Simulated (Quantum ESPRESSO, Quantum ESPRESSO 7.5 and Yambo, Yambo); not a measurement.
## Quasiparticle gap of InSe (GaSe-type monolayer) in Yambo

How does a plane-wave GW calculation on InSe (GaSe-type monolayer) run from the first input to the gap?

Main program and level: Quantum ESPRESSO 7.5 and Yambo 5.3.0; PBE and many-body steps on it, plane waves.

**The experiments to reproduce.**

- Gap 2.84 ± 0.05 eV: optical, A exciton (c-v at Gamma) from PL; photoluminescence; 300 K; monolayer (exfoliated monolayer) (“Indirect to direct gap crossover in two-dimensional InSe revealed by ARPES”, 2019, arxiv:1901.06943).

### Step 1. Starting point

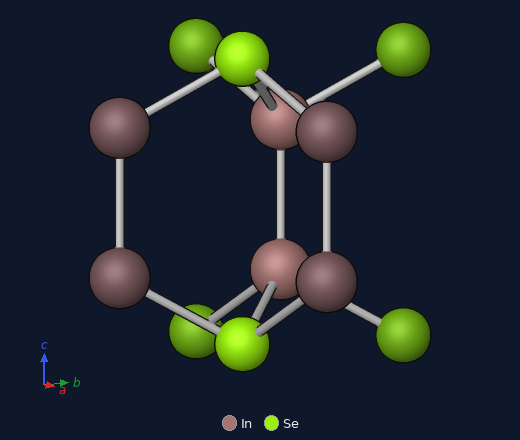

The starting structure, seen from the side, with the c axis up (indium brown, selenium green). Some periodic images of atoms are drawn too.

The cell holds 4 atoms: 2 In and 2 Se. Its edges and angles: a = 4.088 Å, b = 4.088 Å, c = 19.000 Å, α = 90.0°, β = 90.0°, γ = 120.0°. Vacuum lies along c.

The structure was relaxed with PBE. The runs that relaxed it are not among those shown.

### Step 2. Ground state

This step: Quantum ESPRESSO 7.5; DFT, PBE, plane waves, norm-conserving pseudopotentials.

The ground-state density comes first.

The input, pw.in:

```
&control
  calculation = 'scf'
  prefix = 'x'
  outdir = 'o'
  pseudo_dir = 'pseudo'
/
&system
  ibrav = 0
  nat = 4
  ntyp = 2
  ecutwfc = 104.0
  nbnd = 51
  force_symmorphic = .true.
/
&electrons
  conv_thr = 1e-10
  electron_maxstep = 80
  mixing_beta = 0.5
/
ATOMIC_SPECIES
  In 114.82 In.upf
  Se 78.971 Se.upf
CELL_PARAMETERS angstrom
  4.0881430588 -0.0000000002 0.0000000000
  -2.0440715292 3.5404357433 0.0000000000
  0.0000000000 0.0000000000 19.0000000000
ATOMIC_POSITIONS crystal
  In 0.3333333333 0.6666666667 0.5743530477
  In 0.3333333333 0.6666666667 0.4256469523
  Se 0.6666666667 0.3333333333 0.6413632745
  Se 0.6666666667 0.3333333333 0.3586367255
K_POINTS automatic
  9 9 1 0 0 0
```

Launch:

```
$ OMP_NUM_THREADS=1 mpirun -n 8 pw.x -nk 8 -in pw.in > pw.out
```

The program printed:

```text
Program PWSCF v.7.5 starts

     This program is part of the open-source Quantum ESPRESSO suite
     for quantum simulation of materials; please cite
         "P. Giannozzi et al., J. Phys.:Condens. Matter 21 395502 (2009);
         "P. Giannozzi et al., J. Phys.:Condens. Matter 29 465901 (2017);
         "P. Giannozzi et al., J. Chem. Phys. 152 154105 (2020);
     in publications or presentations arising from this work. More details at
     Message from routine setup:
     using ibrav=0 with symmetry is DISCOURAGED, use correct ibrav instead

     G-vector sticks info

     bravais-lattice index     =            0
     lattice parameter (alat)  =       7.7255  a.u.
     unit-cell volume          =    1855.8078 (a.u.)^3
     number of atoms/cell      =            4
     number of atomic types    =            2
     number of electrons       =        90.00
     number of Kohn-Sham states=           51
     kinetic-energy cutoff     =     104.0000  Ry
     charge density cutoff     =     416.0000  Ry
     scf convergence threshold =      1.0E-10
     mixing beta               =       0.5000
     number of iterations used =            8  plain     mixing
     Exchange-correlation= PBE
                           (   1   4   3   4   0   0   0)

     celldm(1)=   7.725471  celldm(2)=   0.000000  celldm(3)=   0.000000
     celldm(4)=   0.000000  celldm(5)=   0.000000  celldm(6)=   0.000000

     crystal axes: (cart. coord. in units of alat)
               a(1) = (   1.000000  -0.000000   0.000000 )
               a(2) = (  -0.500000   0.866025   0.000000 )
               a(3) = (   0.000000   0.000000   4.647587 )

     reciprocal axes: (cart. coord. in units 2 pi/alat)
               b(1) = (  1.000000  0.577350 -0.000000 )
               b(2) = (  0.000000  1.154701 -0.000000 )
               b(3) = ( -0.000000 -0.000000  0.215165 )
     Pseudo is Norm-conserving + core correction, Zval = 21.0
     Generated using ONCVPSP code by D. R. Hamann
     Using radial grid of 1964 points,  6 beta functions with:
     Pseudo is Norm-conserving + core correction, Zval = 24.0
     Generated using ONCVPSP code by D. R. Hamann
     Using radial grid of 1214 points,  6 beta functions with:
     In               21.00   114.82000     In( 1.00)
     Se               24.00    78.97100     Se( 1.00)

     12 Sym. Ops. (no inversion) found

   Cartesian axes

     site n.     atom                  positions (alat units)
         1        In     tau(   1) = (  -0.0000000   0.5773503   2.6693557  )
         2        In     tau(   2) = (  -0.0000000   0.5773503   1.9782312  )
         3        Se     tau(   3) = (   0.5000000   0.2886751   2.9807915  )
         4        Se     tau(   4) = (   0.5000000   0.2886751   1.6667953  )

     number of k points=    12
                       cart. coord. in units 2pi/alat
        k(    1) = (   0.0000000   0.0000000   0.0000000), wk =   0.0246914
        k(    2) = (   0.0000000   0.1283001   0.0000000), wk =   0.1481481
        k(    3) = (   0.0000000   0.2566001   0.0000000), wk =   0.1481481
        k(    4) = (   0.0000000   0.3849002   0.0000000), wk =   0.1481481
        k(    5) = (   0.0000000   0.5132002   0.0000000), wk =   0.1481481
        k(    6) = (   0.1111111   0.1924501   0.0000000), wk =   0.1481481
        k(    7) = (   0.1111111   0.3207501   0.0000000), wk =   0.2962963
        k(    8) = (   0.1111111   0.4490502   0.0000000), wk =   0.2962963
        k(    9) = (   0.1111111   0.5773503   0.0000000), wk =   0.1481481
        k(   10) = (   0.2222222   0.3849002   0.0000000), wk =   0.1481481
        k(   11) = (   0.2222222   0.5132002   0.0000000), wk =   0.2962963
        k(   12) = (   0.3333333   0.5773503   0.0000000), wk =   0.0493827

     Dense  grid:   265847 G-vectors     FFT dimensions: (  54,  54, 240)

     Initial potential from superposition of free atoms

     starting charge      89.9921, renormalised to      90.0000
     Starting wfcs are   52 randomized atomic wfcs

     per-process dynamical memory:   233.4 Mb

     Self-consistent Calculation

     iteration #  1     ecut=   104.00 Ry     beta= 0.50

     Threshold (ethr) on eigenvalues was too large:
     Diagonalizing with lowered threshold

     total energy              =   -2150.93649451 Ry
     estimated scf accuracy    <       0.14787871 Ry

     iteration #  2     ecut=   104.00 Ry     beta= 0.50

     total energy              =   -2150.94911324 Ry
     estimated scf accuracy    <       0.15463324 Ry

     iteration #  3     ecut=   104.00 Ry     beta= 0.50

     total energy              =   -2150.98030842 Ry
     estimated scf accuracy    <       0.01341324 Ry

     iteration #  4     ecut=   104.00 Ry     beta= 0.50

     total energy              =   -2150.98188416 Ry
     estimated scf accuracy    <       0.00077389 Ry

     iteration #  5     ecut=   104.00 Ry     beta= 0.50

     total energy              =   -2150.98194049 Ry
     estimated scf accuracy    <       0.00005490 Ry

     iteration #  6     ecut=   104.00 Ry     beta= 0.50

     total energy              =   -2150.98194999 Ry
     estimated scf accuracy    <       0.00000209 Ry

     iteration #  7     ecut=   104.00 Ry     beta= 0.50

     total energy              =   -2150.98195034 Ry
     estimated scf accuracy    <       0.00000022 Ry

     iteration #  8     ecut=   104.00 Ry     beta= 0.50

     total energy              =   -2150.98195041 Ry
     estimated scf accuracy    <       0.00000003 Ry

     iteration #  9     ecut=   104.00 Ry     beta= 0.50

     total energy              =   -2150.98195041 Ry
     estimated scf accuracy    <          5.9E-10 Ry

     iteration # 10     ecut=   104.00 Ry     beta= 0.50

     total energy              =   -2150.98195041 Ry
     estimated scf accuracy    <          1.6E-10 Ry

     iteration # 11     ecut=   104.00 Ry     beta= 0.50

     End of self-consistent calculation

          k = 0.0000 0.0000 0.0000 ( 33321 PWs)   bands (ev):

  -206.9682-206.9682-146.4599-146.4599-146.4599-146.4599-146.4154-146.4154
  -114.6454-114.6441 -73.1301 -73.1301 -73.1285 -73.1285 -73.1046 -73.0846
   -46.6416 -46.6416 -46.6416 -46.6416 -46.5982 -46.5982 -46.5982 -46.5982
   -46.5832 -46.5832 -13.9581 -13.7851 -13.7851 -13.7085 -13.7085 -13.7018
   -13.7018 -13.5410 -13.5410 -13.5069 -12.3680 -12.2495  -5.1580  -2.9112
    -0.4973  -0.4973  -0.4250  -0.4250   0.0337   1.4910   2.7064   4.9689
     4.9689   5.1706   5.5592

          k = 0.0000 0.1283 0.0000 ( 33301 PWs)   bands (ev):

  -206.9682-206.9682-146.4599-146.4599-146.4599-146.4599-146.4154-146.4154
  -114.6454-114.6441 -73.1301 -73.1301 -73.1286 -73.1285 -73.1046 -73.0846
   -46.6416 -46.6416 -46.6416 -46.6416 -46.5983 -46.5983 -46.5982 -46.5982
   -46.5832 -46.5832 -13.9575 -13.8186 -13.7837 -13.7472 -13.7046 -13.7011
   -13.6964 -13.5634 -13.5419 -13.4744 -12.2579 -12.1451  -5.1076  -2.9722
    -1.1195  -0.9972  -0.6378  -0.5494   0.0975   2.0506   3.2708   4.3874
     5.0875   5.3350   5.5108

          k = 0.0000 0.2566 0.0000 ( 33270 PWs)   bands (ev):

  -206.9682-206.9682-146.4599-146.4599-146.4599-146.4599-146.4154-146.4154
  -114.6454-114.6441 -73.1301 -73.1301 -73.1286 -73.1286 -73.1046 -73.0846
   -46.6416 -46.6416 -46.6415 -46.6415 -46.5983 -46.5983 -46.5982 -46.5982
   -46.5831 -46.5831 -13.9665 -13.8797 -13.8295 -13.7819 -13.7115 -13.6823
   -13.6807 -13.5807 -13.5441 -13.4364 -11.9767 -11.8775  -5.0329  -3.3576
    -2.0365  -1.5669  -0.9571  -0.8354   0.0525   2.6078   3.0993   4.6212
     4.9705   5.2614   5.7235

          k = 0.0000 0.3849 0.0000 ( 33214 PWs)   bands (ev):

     [... further k-points ...]

     highest occupied, lowest unoccupied level (ev):     0.0975    1.4910

!    total energy              =   -2150.98195041 Ry
     estimated scf accuracy    <          4.6E-11 Ry

     The total energy is the sum of the following terms:
     one-electron contribution =   -6037.24062390 Ry
     hartree contribution      =    2941.32509888 Ry
     xc contribution           =    -227.59278982 Ry
     ewald contribution        =    1172.52636443 Ry

     convergence has been achieved in  11 iterations

     XML data file, charge density, pseudopotentials, collected wavefunctions

=------------------------------------------------------------------------------=
   JOB DONE.
=------------------------------------------------------------------------------=
```

Run time: 1.8 min. Hardware: 8 MPI ranks of Arm Neoverse V2, shared host; peak memory 2.9 GiB.

This step gave:

| Property | Result |
| --- | --- |
| total energy | -29265.6003 eV |
| gap | 1.393 eV |
| k of the valence top | 0, 0.1111, 0 |
| k of the conduction bottom | 0, 0, 0 |
| least direct gap | 1.457 eV |

The gap is indirect, with the least direct gap 0.06 eV higher.

### Step 3. Bands along the symmetry lines

The cheap functional maps the bands first; the places of the edges decide which points the dearer methods must see.

The input, pw.in:

```
&control
  calculation = 'bands'
  prefix = 'x'
  outdir = 'o'
  pseudo_dir = 'pseudo'
/
&system
  ibrav = 0
  nat = 4
  ntyp = 2
  ecutwfc = 104.0
  nbnd = 51
  force_symmorphic = .true.
/
&electrons
  conv_thr = 1e-9
  electron_maxstep = 80
  diago_full_acc = .true.
  diago_thr_init = 5e-6
/
ATOMIC_SPECIES
  In 114.82 In.upf
  Se 78.971 Se.upf
CELL_PARAMETERS angstrom
  4.0881430588 -0.0000000002 0.0000000000
  -2.0440715292 3.5404357433 0.0000000000
  0.0000000000 0.0000000000 19.0000000000
ATOMIC_POSITIONS crystal
  In 0.3333333333 0.6666666667 0.5743530477
  In 0.3333333333 0.6666666667 0.4256469523
  Se 0.6666666667 0.3333333333 0.6413632745
  Se 0.6666666667 0.3333333333 0.3586367255
K_POINTS crystal
  25
  0.00000000 0.00000000 0.00000000 1
  0.06250000 0.00000000 0.00000000 1
  0.12500000 0.00000000 0.00000000 1
  0.18750000 0.00000000 0.00000000 1
  0.25000000 0.00000000 0.00000000 1
  0.31250000 0.00000000 0.00000000 1
  0.37500000 0.00000000 0.00000000 1
  0.43750000 0.00000000 0.00000000 1
  0.50000000 0.00000000 0.00000000 1
  0.47916667 0.04166667 0.00000000 1
  0.45833333 0.08333333 0.00000000 1
  0.43750000 0.12500000 0.00000000 1
  0.41666666 0.16666666 0.00000000 1
  0.39583333 0.20833333 0.00000000 1
  0.37500000 0.25000000 0.00000000 1
  0.35416666 0.29166666 0.00000000 1
  0.33333333 0.33333333 0.00000000 1
  0.29166666 0.29166666 0.00000000 1
  0.25000000 0.25000000 0.00000000 1
  0.20833333 0.20833333 0.00000000 1
  0.16666666 0.16666666 0.00000000 1
  0.12500000 0.12500000 0.00000000 1
  0.08333333 0.08333333 0.00000000 1
  0.04166667 0.04166667 0.00000000 1
  0.00000000 0.00000000 0.00000000 1
```

The program printed:

```text
[banner, memory and clock lines left out]
Program PWSCF v.7.5 starts

     Atomic positions and unit cell read from directory:
     o/x.save/

     Message from routine setup:
     using ibrav=0 with symmetry is DISCOURAGED, use correct ibrav instead

     G-vector sticks info

     bravais-lattice index     =            0
     lattice parameter (alat)  =       7.7255  a.u.
     unit-cell volume          =    1855.8078 (a.u.)^3
     number of atoms/cell      =            4
     number of atomic types    =            2
     number of electrons       =        90.00
     number of Kohn-Sham states=           51
     kinetic-energy cutoff     =     104.0000  Ry
     charge density cutoff     =     416.0000  Ry
     Exchange-correlation= PBE
                           (   1   4   3   4   0   0   0)

     celldm(1)=   7.725471  celldm(2)=   0.000000  celldm(3)=   0.000000
     celldm(4)=   0.000000  celldm(5)=   0.000000  celldm(6)=   0.000000

     crystal axes: (cart. coord. in units of alat)
               a(1) = (   1.000000  -0.000000   0.000000 )
               a(2) = (  -0.500000   0.866025   0.000000 )
               a(3) = (   0.000000   0.000000   4.647587 )

     reciprocal axes: (cart. coord. in units 2 pi/alat)
               b(1) = (  1.000000  0.577350 -0.000000 )
               b(2) = (  0.000000  1.154701 -0.000000 )
               b(3) = ( -0.000000 -0.000000  0.215165 )
     Pseudo is Norm-conserving + core correction, Zval = 21.0
     Generated using ONCVPSP code by D. R. Hamann
     Using radial grid of 1964 points,  6 beta functions with:
     Pseudo is Norm-conserving + core correction, Zval = 24.0
     Generated using ONCVPSP code by D. R. Hamann
     Using radial grid of 1214 points,  6 beta functions with:
     In               21.00   114.82000     In( 1.00)
     Se               24.00    78.97100     Se( 1.00)

     12 Sym. Ops. (no inversion) found

   Cartesian axes

     site n.     atom                  positions (alat units)
         1        In     tau(   1) = (  -0.0000000   0.5773503   2.6693557  )
         2        In     tau(   2) = (  -0.0000000   0.5773503   1.9782312  )
         3        Se     tau(   3) = (   0.5000000   0.2886751   2.9807915  )
         4        Se     tau(   4) = (   0.5000000   0.2886751   1.6667953  )

     number of k points=    25
                       cart. coord. in units 2pi/alat
        k(    1) = (   0.0000000   0.0000000   0.0000000), wk =   0.0800000
        k(    2) = (   0.0625000   0.0360844   0.0000000), wk =   0.0800000
        k(    3) = (   0.1250000   0.0721688   0.0000000), wk =   0.0800000
[...]
[... 13 further rows ...]
        k(   24) = (   0.0416667   0.0721688   0.0000000), wk =   0.0800000
        k(   25) = (   0.0000000   0.0000000   0.0000000), wk =   0.0800000

     Dense  grid:   265847 G-vectors     FFT dimensions: (  54,  54, 240)

     The potential is recalculated from file :
     o/x.save/charge-density

     Starting wfcs are   52 randomized atomic wfcs

     Band Structure Calculation

     End of band structure calculation

          k = 0.0000 0.0000 0.0000 ( 33321 PWs)   bands (ev):

  -206.9681-206.9681-146.4599-146.4599-146.4599-146.4599-146.4154-146.4154
  -114.6453-114.6441 -73.1300 -73.1300 -73.1285 -73.1285 -73.1046 -73.0845
   -46.6416 -46.6416 -46.6416 -46.6416 -46.5982 -46.5982 -46.5982 -46.5982
   -46.5832 -46.5832 -13.9580 -13.7851 -13.7851 -13.7084 -13.7084 -13.7017
   -13.7017 -13.5410 -13.5410 -13.5068 -12.3680 -12.2495  -5.1579  -2.9112
[...]
4.9689   5.1706   5.5592

          k = 0.0625 0.0361 0.0000 ( 33331 PWs)   bands (ev):

  -206.9681-206.9681-146.4599-146.4599-146.4599-146.4599-146.4154-146.4154
  -114.6453-114.6441 -73.1300 -73.1300 -73.1285 -73.1285 -73.1046 -73.0845
[...]
5.0109   5.2358   5.5719

          k = 0.1250 0.0722 0.0000 ( 33305 PWs)   bands (ev):

  -206.9681-206.9681-146.4599-146.4599-146.4599-146.4599-146.4154-146.4154
  -114.6453-114.6441 -73.1300 -73.1300 -73.1285 -73.1285 -73.1046 -73.0845
[...]
5.1127   5.3710   5.4586

[...]
k = 0.0417 0.0722 0.0000 ( 33321 PWs)   bands (ev):

  -206.9681-206.9681-146.4599-146.4599-146.4599-146.4599-146.4154-146.4154
  -114.6453-114.6441 -73.1300 -73.1300 -73.1285 -73.1285 -73.1046 -73.0845
[...]
5.0234   5.2530   5.5719

          k = 0.0000 0.0000 0.0000 ( 33321 PWs)   bands (ev):

  -206.9681-206.9681-146.4599-146.4599-146.4599-146.4599-146.4154-146.4154
  -114.6453-114.6441 -73.1300 -73.1300 -73.1285 -73.1285 -73.1046 -73.0845
[...]
-13.7017 -13.5410 -13.5410 -13.5068 -12.3680 -12.2495  -5.1579  -2.9112
    -0.4973  -0.4973  -0.4250  -0.4250   0.0337   1.4910   2.7064   4.9689
     4.9689   5.1706   5.5592

     XML data file, pseudopotentials, collected wavefunctions
```

Run time: 47 s. Hardware: 8 MPI ranks; peak memory 2.5 GiB; 5.6 min of CPU time.

This step gave:

* gap: 1.386 eV
* k of the valence top: 0.0833, 0.0833, 0
* k of the conduction bottom: 0, 0, 0
* least direct gap: 1.457 eV

The gap is 1.386 eV, −0.008 eV from the run before at this level.

Electronic bands along the path, in eV, zero at the top of the highest filled band:

| point | band 42 | band 43 | band 44 | band 45 | band 46 | band 47 | band 48 | band 49 |
| --- | --- | --- | --- | --- | --- | --- | --- | --- |
| Γ | -0.60 | -0.53 | -0.53 | -0.07 | 1.39 | 2.60 | 4.86 | 4.86 |
| M | -1.59 | -1.54 | -1.42 | -0.92 | 2.16 | 2.26 | 4.16 | 4.45 |
| K | -2.74 | -1.73 | -1.28 | -1.08 | 2.59 | 2.94 | 4.01 | 5.05 |
| Γ | -0.60 | -0.53 | -0.53 | -0.07 | 1.39 | 2.60 | 4.86 | 4.86 |

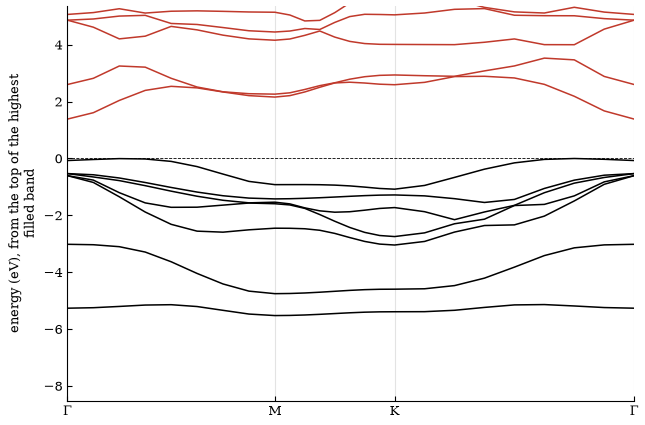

Electronic bands along the path; lines of filled and empty bands in two colours.

(Part 1 of 3 ends here.)

[Paths, hosts, dates, memory and timing lines, banners, echoed tables and standing remarks are left out of the program output.]

[Logs are printed without paths, hosts, clocks, repeated set-up lines and the standing remarks that a program may print on its own settings, such as how far it seeks lower states.]

[Runs of the session that timed out or met a known fault of the program may be left out.]

[Hosts, paths, dates, database ids (printed as entryN), source tags and the programs' standing remarks are cut or masked in the printed files.]
